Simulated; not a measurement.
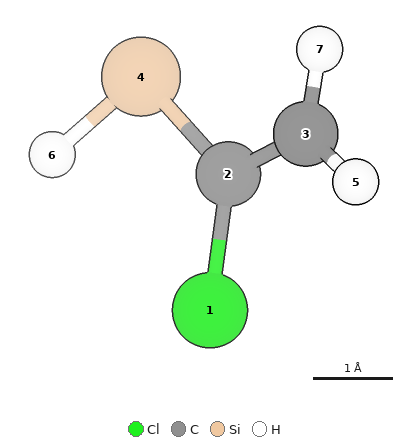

Figure 1. The input geometry (ball-and-stick view, seen at a tilt; atoms are numbered from 1 in the order of the input).

**C2H3ClSi: single-point calculation**

The run: single-point calculation of C2H3ClSi. Method and program: RKS wB97M-V/def2-TZVPP.

The geometry comes from this level: PBE0-D4/def2-TZVP.

The input:
```yaml
crystal:
  periodic: [false, false, false]
  atoms:
    - {symbol: Cl, position_ang: [-1.504311, -1.100337, 1.437037]}
    - {symbol: C, position_ang: [-0.254118, -0.514144, 0.377548]}
    - {symbol: C, position_ang: [0.923145, -1.151436, 0.357067]}
    - {symbol: Si, position_ang: [-0.395252, 1.036436, -0.681009]}
    - {symbol: H, position_ang: [1.154423, -1.993604, 1.002281]}
    - {symbol: H, position_ang: [-1.630198, 1.581320, 0.022157]}
    - {symbol: H, position_ang: [1.693181, -0.815803, -0.330402]}
basis:
  gaussian: {orbitals: def2-TZVPP}
hamiltonian: {xc: {name: wB97M-V}}
```

Hardware: 2 threads of Arm Neoverse N1, 77 GiB of memory available, shared host.

Run as:
```bash
dft run in.yaml --threads 2 --pin off --events-out ev --progress --plain --max-ram 4352MiB
```

Log:
```
Functional definition: wB97M-V
  name "wB97M-V"
  cite "Mardirossian & Head-Gordon, J. Chem. Phys. 144, 214110 (2016) doi:10.1063/1.4952647"
  cite "Becke, J. Chem. Phys. 107, 8554 (1997) doi:10.1063/1.475007"
  cite "Vydrov & Van Voorhis, J. Chem. Phys. 133, 244103 (2010) doi:10.1063/1.3521275"
  # Of w^i u^j: cxij and so on, Table III.
  parameter omega = 0.3/bohr
  parameter cx = 0.15
  parameter cx01 = 1.007
  parameter cx10 = 0.259
  parameter css00 = 0.443
  parameter css04 = -1.437
  parameter css10 = -4.535
  parameter css20 = -3.390
  parameter css43 = 4.278
  parameter cos00 = 1.000
  parameter cos10 = 1.358
  parameter cos20 = 2.924
  parameter cos21 = -8.812
  parameter cos60 = -1.390
  parameter cos61 = 9.142
  parameter b = 6.0
  parameter c = 0.01
  gx(w, u) = 1 - cx + cx01*u + cx10*w
  gss(w, u) = css00 + css04*u^4 + css10*w + css20*w^2 + css43*w^4*u^3
  gos(w, u) = cos00 + cos10*w + (cos20 + cos21*u)*w^2 + (cos60 + cos61*u)*w^6
  exchange = spin_sum(e_x_unif_sr(omega)*gx(b97_w, b97_u_x)) + cx*exact_x_sr(omega) + exact_x_lr(omega)
  correlation = spin_sum(e_c_pw_mod_same_spin*gss(b97_w, b97_u_same))
      + integral(e_c_pw_mod_opposite_spin*gos(b97_w_opposite, b97_u_opposite)) + vv10(b, c)
1138 factors; their error is unknown
234 factors; integrals over basis functions are off by at most 1.5e-5 eV
mean field evaluation 1: about -22517.1862 eV, gradient 3.4e1 eV
mean field evaluation 2: about -22518.1207 eV, gradient 2.8e1 eV
mean field evaluation 4: about -22519.9970 eV, gradient 1.1e0 eV
mean field evaluation 8: about -22520.0111 eV, gradient 6.9e-2 eV
mean field evaluation 16: about -22520.0258 eV, gradient 2.1e-4 eV
mean field -22520.02575814 eV, -827.5956819898 hartree, gradient 5.7e-5 eV, S^2 0.000000; 0 other end points of the search recorded, 0 dependent functions left out
reference -22520.02580160 eV, -827.5956835871 hartree; 23, 23 occupied and 165, 165 virtual orbitals, 1138 factors
Total energy: -22520.02580160 eV, -827.5956835871 hartree
```

Results in brief:

| quantity | value |
| --- | --- |
| outcome | converged |
| total energy | −22520.0258 eV |
| SCF solution under orbital rotations | stable |
| wall time | 17 s (CPU time 32 s) |
| peak memory | 0.4 GiB |
